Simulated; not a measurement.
# Magnetic state of hypothetical Gd2SbTe2 from several starts, part 2 of 2

Does hypothetical Gd2SbTe2 prefer parallel or opposed moments?

Plane-wave spin-polarised DFT; first run at PBE with U = 6 eV on Gd f; each input names its own settings.

So far: Starting point; A first, coarse relaxation; Relaxation. The relaxed cell has a = 4.432, c = 15.682 Å (conventional setting).

In doubt: couplings from runs with rigid moments are approximate, which bears on exchange couplings and what follows from them.

## 4. Start 1: ferro ++

Level of this step: PBE with U = 6 eV on Gd f; plane-wave spin-polarised DFT, collinear, default PAW files, self-consistent single point.

The first start has every moment pointing the same way.

Input file input.yaml:

```yaml
crystal:
  lattice:
    - [-2.2160498, 2.2160498, 7.84113625]
    - [2.2160498, -2.2160498, 7.84113625]
    - [2.2160498, 2.2160498, -7.84113625]
  atoms:
    - { symbol: Gd, position: [0.60529522, 0.60529522, 0.0], spin: 7.0 }
    - { symbol: Gd, position: [0.39470478, 0.39470478, 0.0], spin: 7.0 }
    - { symbol: Sb, position: [0.0, 0.0, 0.0] }
    - { symbol: Te, position: [0.75, 0.25, 0.5] }
    - { symbol: Te, position: [0.25, 0.75, 0.5] }
magnetization:
  spin_polarized: true
kpoints:
  mp_grid: { grid: [10, 10, 10] }
hamiltonian:
  xc: pbe
  hubbard: { sites: [{ species: Gd, l: f, u_eff: 6.0 }] }
scf:
  occupations: { method: fermi_dirac, width: 0.1 }
  lower_state_search: "off"
checkpoint:
  write: ground.run
  compress: false
  write_wavefunctions: false
  write_every: 100000
output:
  write_density: true
  write_potential: true
  elf: true
  volumetric_format: npy
```

The run is started by

```
> dft run input.yaml --threads 2 --pin off --max-ram 5120MiB --backend cpu --events-out ev --progress --plain --runs-dir out
```

Numbers of over 12 decimals in the logs are rounded to 6 here.

Log:

```text
[...]
Crystal: 5 atoms, lattice volume = 154.027 Å³
Basis set: ecut = 420 eV, 3011 PW (Γ), FFT grids on a1−a2, a2, a1+a3
Bands: 59, of which v1, the nominal top of the filled ones, is band 42 counted from 1 (41 counted from 0)
Symmetry: 16 space group operations
[...]
k-points: 102 of 1000
[...]
Starting moments: Σ|m| = 14 μB on 2 of 5 sites
[...]
SCF iter   1: F=—  HF=-39108.209516 eV  |F-HF|=—  |Δ(HF+E_count)|=         —  Δρ=1.94e-1 (↑1.60e-1 ↓1.94e-1)  dr2=9.71e0  dr2_m=4.39e1  M=15.395 μB ∫|m|=16.119 μB  β_m=1.00  ethr=3.10e-3  ⟨swp⟩=6.1  Hψ=44331  notcnv=0
[...]
SCF iter  16: F=-39112.501817 eV  HF=-39112.501817 eV  |F-HF|=2.60e-9  |Δ(HF+E_count)|=   5.33e-9  Δρ=9.60e-7 (↑8.98e-7 ↓9.60e-7)  dr2=4.43e-9  dr2_m=4.67e-10  M=14.681 μB ∫|m|=15.211 μB  ethr=5.33e-11  ⟨swp⟩=1.0  Hψ=33290  notcnv=0
SCF 1 converged in 16 iterations: F = -39112.501817 eV  dr2 = 4.43e-9
[...]
SCF converged after 16 iterations
an eigenvalue changed by more than its tolerance at an iteration that met the thresholds in force, so the SCF went on 1 time: the last check found none over its tolerance
Magnetization: 14.6811 μB (48.8405 up, 34.1595 down)
Absolute magnetization: 15.2132 μB (∫|ρ↑−ρ↓|, with the PAW one-centre terms)
[...]
Per-site moments (μB) at R_I (Å): [(7.250238, 1.308386), (7.250238, 1.308386), (-0.128110, 1.461231), (-0.049258, 1.292762), (-0.049258, 1.292762)]
Free energy (F): -39112.501817 eV
[...]
Internal energy: -39112.442932 eV  (E = F + TS)
E sigma→0 (E₀):  -39112.472374 eV
Entropy (-TS):   -0.058885 eV (-11.777 meV/atom)
Fermi energy:    11.730189 eV
[...]
--- Band table (eV; the first three rows and the last of 204) ---
  k-point 0 ↑: bands = [... 38 lower, 2.8524, 2.8536, 6.1349, 6.7121, 6.7121, 8.9268, 10.3406, 10.4012, ... 13 higher]
  k-point 1 ↑: bands = [... 38 lower, 2.8102, 2.9052, 6.2798, 6.5177, 7.3407, 8.8364, 10.0986, 10.1299, ... 13 higher]
  k-point 2 ↑: bands = [... 38 lower, 2.7723, 3.0678, 6.0493, 6.7194, 8.6296, 8.8515, 8.9962, 9.4681, ... 13 higher]
  k-point 101 ↓: bands = [... 38 lower, 13.9252, 13.9289, 13.9289, 13.9307, 13.9444, 13.9500, 13.9547, 13.9603, ... 13 higher]
Occupation matrices written to <dir>
```

Elapsed: 2.3 min, on 2 threads of Arm Neoverse V1, shared host; peak memory 1.6 GiB; 4.4 min of CPU time.

The column dr2 measures how far the density is from self-consistency, as an energy; F and HF (Harris–Foulkes) agree once it is small.

Site moment by atom:

```csv
atom,site moment (μB)
Gd1,7.25
Gd2,7.25
Sb3,-0.13
Te4,-0.05
Te5,-0.05
```

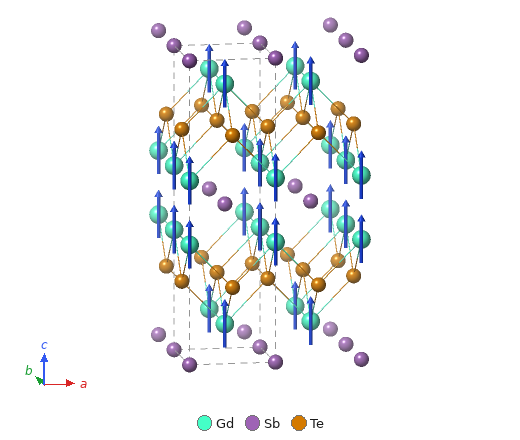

Site moment as arrows, the longest 7.25 μB. Up and down stand for the sign. Arrows give size and sign along the axis of quantisation, drawn up and down the page. 2×2×1 conventional cells are drawn. Some periodic images of atoms are drawn too.

The run ends ferromagnetic, with moments up to 7.25 μB.

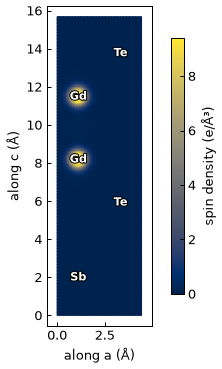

Spin density in the ac plane of the conventional cell at fractional y = 0.000, with atoms of Gd and Sb and Te within 0.2 Å of it. The map starts off the cell's origin, so that atoms lie inside it.

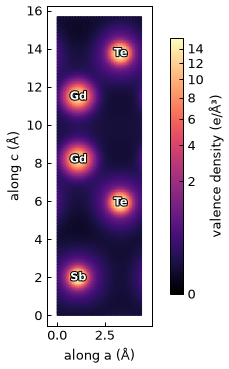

Valence density in the ac plane of the conventional cell at fractional y = 0.000, with atoms of Gd and Sb and Te within 0.2 Å of it. It is the smooth field of the valence electrons, not physical close to the nuclei. The map starts off the cell's origin, so that atoms lie inside it. The colour scale is stretched toward low values.

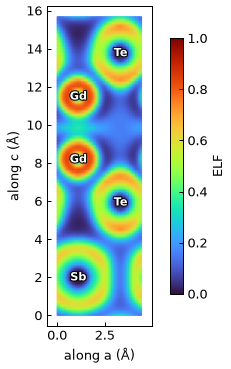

ELF in the ac plane of the conventional cell at fractional y = 0.000, with atoms of Gd and Sb and Te within 0.2 Å of it. It is the smooth field of the valence electrons, not physical close to the nuclei. The map starts off the cell's origin, so that atoms lie inside it.

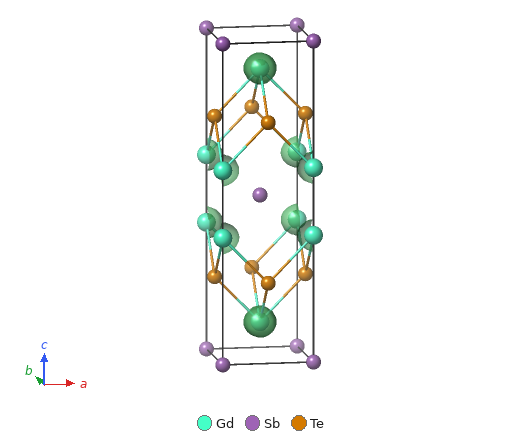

Surface of ELF = 0.76.

## 5. Start 2: antiferro q=(0,0,1/2) +−−+

Wavevectors q are in fractions of the reciprocal vectors of the first cell as typed.

Opposed moments come next; the k mesh has the same density, so that energies compare.

This order needs a doubled cell of 10 atoms.

input.yaml, the sections that differ from step 4:

```yaml
crystal:
  lattice:
    - [-2.2160498, 2.2160498, 7.84113625]
    - [2.2160498, -2.2160498, 7.84113625]
    - [4.4320996, 4.4320996, -15.6822725]
  atoms:
    - { symbol: Gd, position: [0.60529522, 0.60529522, 0.0], spin: 7.0 }
    - { symbol: Gd, position: [0.60529522, 0.60529522, 0.5], spin: -7.0 }
    - { symbol: Gd, position: [0.39470478, 0.39470478, 0.0], spin: -7.0 }
    - { symbol: Gd, position: [0.39470478, 0.39470478, 0.5], spin: 7.0 }
    - { symbol: Sb, position: [0.0, 0.0, 0.0] }
    - { symbol: Sb, position: [0.0, 0.0, 0.5] }
    - { symbol: Te, position: [0.75, 0.25, 0.25] }
    - { symbol: Te, position: [0.75, 0.25, 0.75] }
    - { symbol: Te, position: [0.25, 0.75, 0.25] }
    - { symbol: Te, position: [0.25, 0.75, 0.75] }
kpoints:
  mp_grid: { grid: [10, 10, 5] }
# magnetization, hamiltonian, scf, checkpoint: as in step 4
# output: removed
```

Log:

```text
[...]
Crystal: 10 atoms, lattice volume = 308.055 Å³
Basis set: ecut = 420 eV, 6025 PW (Γ)
Bands: 117, of which v1, the nominal top of the filled ones, is band 83 counted from 1 (82 counted from 0)
Symmetry: 8 space group operations
[...]
k-points: 93 of 500
[...]
Starting moments: Σ|m| = 28 μB on 4 of 10 sites
Starting magnetic order: antiferromagnet; a translation exchanges its spin sublattices: spin-degenerate at every k-point
[...]
SCF iter   1: F=—  HF=-78216.626930 eV  |F-HF|=—  |Δ(HF+E_count)|=         —  Δρ=1.78e-1 (↑1.78e-1 ↓1.78e-1)  dr2=2.29e1  dr2_m=8.74e1  M=0.000 μB ∫|m|=31.377 μB  β_m=1.00  ethr=3.10e-3  ⟨swp⟩=6.0  Hψ=40237  notcnv=0
[...]
SCF iter  16: F=-78224.782022 eV  HF=-78224.782022 eV  |F-HF|=0.00e0  |Δ(HF+E_count)|=   2.79e-9  Δρ=1.62e-7 (↑1.62e-7 ↓1.62e-7)  dr2=6.58e-10  dr2_m=1.60e-12  M=0.000 μB ∫|m|=29.396 μB  ethr=2.23e-12  ⟨swp⟩=1.0  Hψ=29782  notcnv=0
SCF 1 converged in 16 iterations: F = -78224.782022 eV  dr2 = 6.58e-10
[...]
SCF converged after 16 iterations
[...]
the last check of whether an eigenvalue changes by more than its tolerance under the output density was not made (no_room)
Magnetization: 0.0000 μB (83.0000 up, 83.0000 down)
Absolute magnetization: 29.4041 μB (∫|ρ↑−ρ↓|, with the PAW one-centre terms)
[...]
Per-site moments (μB) at R_I (Å): [(7.142325, 1.308386), (-7.142325, 1.308386), (-7.142325, 1.308386), (7.142325, 1.308386), (-4.551687895724404e-16, 1.461231), (4.403590875598972e-16, 1.461231), (5.516337392653927e-17, 1.292762), (-5.21553335837012e-17, 1.292762), (-1.759081304683916e-17, 1.292762), (-1.2790825547653742e-16, 1.292762)]
Free energy (F): -78224.782022 eV
[...]
Internal energy: -78224.604660 eV  (E = F + TS)
E sigma→0 (E₀):  -78224.693341 eV
Entropy (-TS):   -0.177363 eV (-17.736 meV/atom)
Fermi energy:    11.801273 eV
[...]
Occupation matrices written to <dir>
```

It took 4 min on 2 threads; peak memory 4.3 GiB; 7.9 min of CPU time.

Site moment by atom:

| atom | site moment (μB) |
| --- | --- |
| Gd1 | 7.14 |
| Gd2 | -7.14 |
| Gd3 | -7.14 |
| Gd4 | 7.14 |
| Sb5 | 0.00 |
| Sb6 | 0.00 |
| Te7 | 0.00 |
| Te8 | 0.00 |
| Te9 | 0.00 |
| Te10 | 0.00 |

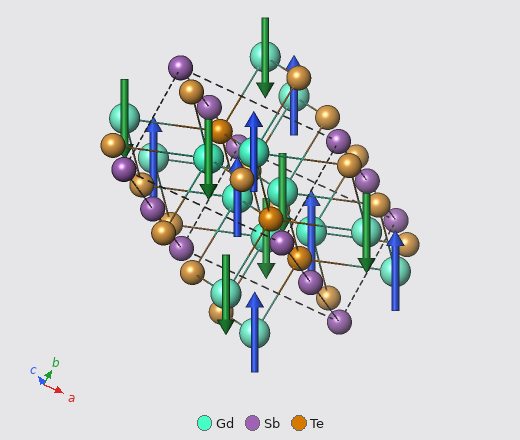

Site moment as arrows, the longest 7.14 μB. Up and down stand for the sign. Arrows give size and sign along the axis of quantisation, drawn up and down the page. The two directions have two colours. Some periodic images of atoms are drawn too.

The run ends antiferromagnetic, with moments up to 7.14 μB, 22.2 meV an atom above the first run in free energy.

## 6. Order 3, typed as antiferro q=(1/2,1/2,1/2) +−−+

The density is converged from the given moments; the state reached depends on that start.

This order needs a doubled cell of 10 atoms.

This run holds the same structure in another cell (a 8.444 → 16.888 Å, b 8.444 → 15.682 Å, c 16.888 → 4.432 Å, α 149.6 → 90.0°, β 149.6 → 74.8°, γ 43.6 → 21.8°).

input.yaml, the sections that differ from step 5:

```yaml
crystal:
  lattice:
    - [-4.4320996, 4.4320996, 15.6822725]
    - [0.0, 0.0, 15.6822725]
    - [0.0, 4.4320996, 0.0]
  atoms:
    - { symbol: Gd, position: [0.0, 0.60529522, 0.0], spin: 7.0 }
    - { symbol: Gd, position: [0.5, 0.60529522, 0.0], spin: -7.0 }
    - { symbol: Gd, position: [0.0, 0.39470478, 0.0], spin: -7.0 }
    - { symbol: Gd, position: [0.5, 0.39470478, 0.0], spin: 7.0 }
    - { symbol: Sb, position: [0.0, 0.0, 0.0] }
    - { symbol: Sb, position: [0.5, 0.0, 0.0] }
    - { symbol: Te, position: [0.0, 0.25, 0.5] }
    - { symbol: Te, position: [0.5, 0.25, 0.5] }
    - { symbol: Te, position: [0.5, 0.75, 0.5] }
    - { symbol: Te, position: [0.0, 0.75, 0.5] }
kpoints:
  mp_grid: { grid: [5, 10, 10] }
# magnetization, hamiltonian, scf, checkpoint: as in step 5
```

Log:

```text
[...]
Crystal: 10 atoms, lattice volume = 308.055 Å³
Basis set: ecut = 420 eV, 6037 PW (Γ), FFT grids on a1−a2−a3, a2, a3
Bands: 117, of which v1, the nominal top of the filled ones, is band 83 counted from 1 (82 counted from 0)
Symmetry: 16 space group operations
[...]
k-points: 63 of 500
[...]
Starting moments: Σ|m| = 28 μB on 4 of 10 sites
[...]
Free energy (F): -78224.780684 eV
[...]
Internal energy: -78224.602249 eV  (E = F + TS)
E sigma→0 (E₀):  -78224.691466 eV
Entropy (-TS):   -0.178436 eV (-17.844 meV/atom)
Fermi energy:    11.803526 eV
[...]
Occupation matrices written to <dir>
[key lines of the parts left out:]
SCF converged after 14 iterations
Magnetization: 0.0000 μB (83.0000 up, 83.0000 down)
```

Wall time 2.7 min (2 threads); peak memory 3.3 GiB; 5.2 min of CPU time.

Site moment by atom:

| atom | site moment (μB) |
| --- | --- |
| Gd1 | 7.14 |
| Gd2 | -7.14 |
| Gd3 | -7.14 |
| Gd4 | 7.14 |
| Sb5 | 0.00 |
| Sb6 | 0.00 |
| Te7 | 0.05 |
| Te8 | -0.05 |
| Te9 | 0.05 |
| Te10 | -0.05 |

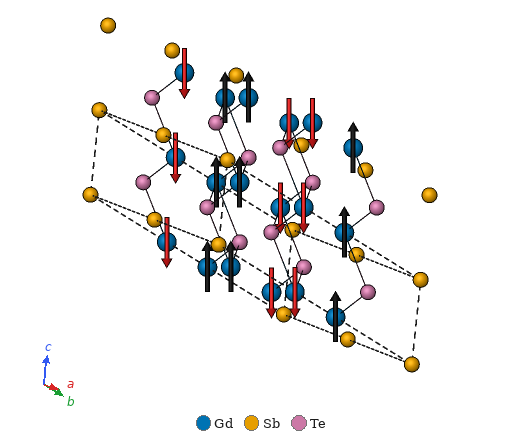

Site moment as arrows, the longest 7.14 μB. Up and down stand for the sign. Arrows give size and sign along the axis of quantisation, drawn up and down the page. The two directions have two colours. 1×1×2 cells are drawn. Some periodic images of atoms are drawn too.

The run ends antiferromagnetic, with moments up to 7.14 μB, 22.3 meV an atom above the first run in free energy.

## 7. Run 4 (antiferro +−)

The density is converged from the given moments; the state reached depends on that start.

input.yaml, the sections that differ from step 6:

```yaml
crystal:
  lattice:
    - [-2.2160498, 2.2160498, 7.84113625]
    - [2.2160498, -2.2160498, 7.84113625]
    - [2.2160498, 2.2160498, -7.84113625]
  atoms:
    - { symbol: Gd, position: [0.60529522, 0.60529522, 0.0], spin: 7.0 }
    - { symbol: Gd, position: [0.39470478, 0.39470478, 0.0], spin: -7.0 }
    - { symbol: Sb, position: [0.0, 0.0, 0.0] }
    - { symbol: Te, position: [0.75, 0.25, 0.5] }
    - { symbol: Te, position: [0.25, 0.75, 0.5] }
kpoints:
  mp_grid: { grid: [10, 10, 10] }
# magnetization, hamiltonian, scf, checkpoint: as in step 6
```

Log:

```text
[...]
Crystal: 5 atoms, lattice volume = 154.027 Å³
Basis set: ecut = 420 eV, 3011 PW (Γ), FFT grids on a1+a3, a2+a3, a3
Bands: 59, of which v1, the nominal top of the filled ones, is band 42 counted from 1 (41 counted from 0)
Symmetry: 8 space group operations
[...]
k-points: 102 of 1000 (time reversal used)
[...]
Per-site moments (μB) at R_I (Å): [(7.139371, 1.308386), (-7.139372, 1.308386), (5.953973325748664e-8, 1.461231), (3.778705003833271e-8, 1.292762), (3.7787051015961673e-8, 1.292762)]
Free energy (F): -39112.385810 eV
[...]
Internal energy: -39112.297972 eV  (E = F + TS)
E sigma→0 (E₀):  -39112.341891 eV
Entropy (-TS):   -0.087838 eV (-17.568 meV/atom)
Fermi energy:    11.809492 eV
[...]
Occupation matrices written to <dir>
[key lines of the parts left out:]
SCF converged after 14 iterations
Magnetization: -0.0000 μB (41.5000 up, 41.5000 down)
```

Wall time 2.6 min (2 threads); peak memory 1.7 GiB; 5.2 min of CPU time.

The run ends antiferromagnetic, with moments up to 7.14 μB, 23.2 meV an atom above the first run in free energy.

## 8. Ranking

Lowest of the starts tried; no proof of the ground state. Ranking, by row:

```
                   typed order        final state  order kept  energy over the lowest (meV an atom)  energy (meV a magnetic atom)  largest moment (μB)  net moment (μB a cell)  atoms
                      ferro ++      ferromagnetic         yes                                     0                             0                 7.25                   14.68      5
    antiferro q=(0,0,1/2) +--+  antiferromagnetic         yes                                 22.16                          55.4                7.142                       0     10
antiferro q=(1/2,1/2,1/2) +--+  antiferromagnetic         yes                                  22.3                         55.74                7.145                       0     10
                  antiferro +-  antiferromagnetic         yes                                  23.2                            58                7.139                       0      5
```

## 9. Do the couplings give these energies?

Couplings from a run on the lowest state (rigid moments), for some of the shells:

| pair | distance (Å) | mean J (meV) | range within the shell (meV) |
| --- | --- | --- | --- |
| Gd–Gd | 3.30 | 45.3 | 0 |
| Gd–Gd | 4.43 | 0.413 | 0 |
| Gd–Gd | 5.52 | 0.175 | 0 |
| Gd–Gd | 5.53 | 0.475 | 0 |
| Gd–Gd | 6.27 | -0.209 | 0 |
| Gd–Gd | 7.08 | -0.762 | 0 |
| Gd–Gd | 8.35 | -0.0579 | 0 |
| Gd–Gd | 8.44 | 0.0166 | 0 |

With E = −Σ J e·e over ordered pairs, summed pair by pair out to 10.52 Å, the orders cost (meV a magnetic atom):

```csv
typed order,self-consistent,from the couplings
ferro ++,0.0,0.0
"antiferro q=(0,0,1/2) +--+",55.4,87.3
"antiferro q=(1/2,1/2,1/2) +--+",55.7,87.2
antiferro +-,58.0,87.8
```

## 10. What came out

* lowest state found: ferromagnetic (typed ferro ++)
* largest site moment in that state: 7.25 μB
* net moment a cell in that state: 14.7 μB
* next state: antiferromagnetic, 55.4 meV a magnetic atom higher

Of the runs that finished, the ferromagnetic state from the start «ferro ++» lies lowest, with moments up to 7.25 μB, 55 meV a magnetic atom below the next, an antiferromagnetic state. The moments on Gd change by no more than 2 % between the orders, so they keep their size. A coupling run on the lowest state with moments reads a negative rotation (-10 meV a cell at q = (0.20, -0.20, 0.20) of its cell, a point of a coarse mesh), so another order, collinear or not, may lie lower; for orders in the ranking the self-consistent energies outweigh this reading. The couplings rank the orders otherwise than the self-consistent runs; why was not tested. Over both relaxations the volume changed by +28.6 %. The shortest Gd–Gd distance went from 3.75 to 3.30 Å.

Caveats: Only free energies at a smearing of 0.1 eV are compared; with states at the Fermi level the differences shift at zero width. Only the starts of this study were tried; further patterns, canted and longer-period orders are not in the ranking. The program's own search for lower states was off in the run that this rests on. The 4f shell is half filled, so it carries no orbital moment to first order.

[Logs and program files are shortened in this print: banners, set-up blocks, solver, clock and traceback lines can be left out without a mark of their own.]

[Logs are printed without paths, hosts, clocks, repeated set-up lines and the standing remarks that a program may print on its own settings, such as how far it seeks lower states.]

[Hosts, paths, dates, database ids (printed as entryN), source tags and the programs' standing remarks are cut or masked in the printed files.]

[Where a cell is said to come from a database of computed structures, the database is the Materials Project.]
